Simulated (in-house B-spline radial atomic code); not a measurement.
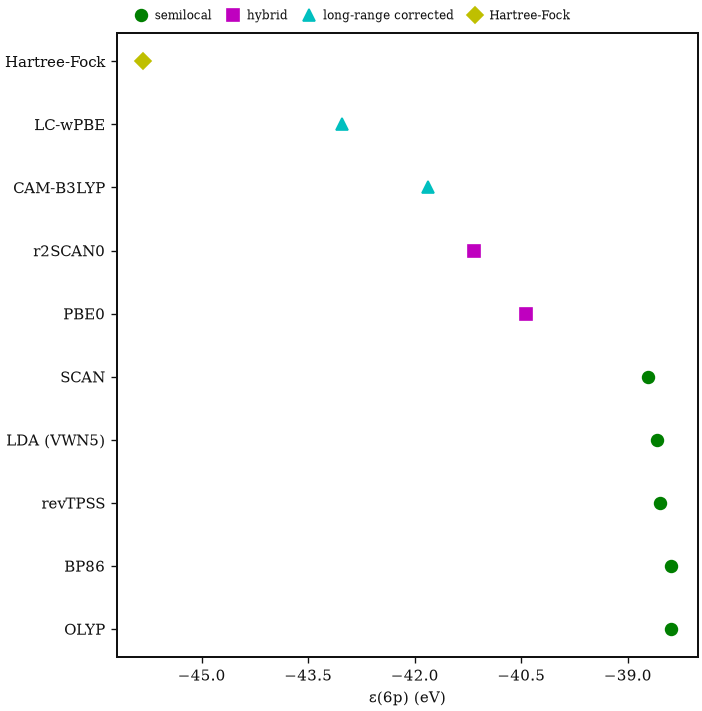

The Lr⁺ ion; electrons: [Rn] 5f14 7s2. All runs are scalar-relativistic, spin-polarised and spherical, computed with an in-house B-spline radial code (spin-free X2C). Hartree-Fock is the average over the configuration. The plot shows the eigenvalue (eV) of the 6p orbital by 10 methods.

> How much do the methods differ, and in which order?

The deepest is Hartree-Fock (−45.8) and the shallowest OLYP (−38.4), a spread of 7.44 eV. In order (eV): Hartree-Fock (−45.8), LC-wPBE (−43.0), CAM-B3LYP (−41.8), r2SCAN0 (−41.2), PBE0 (−40.4), SCAN (−38.7), LDA (VWN5) (−38.6), revTPSS (−38.6), BP86 (−38.4), OLYP (−38.4). On the whole, exact exchange removes self-interaction and deepens occupied levels.

Run times: 10 timed runs behind this took 0.34 to 3.1 s of wall time each (median 0.59 s), on one thread (processor not recorded).
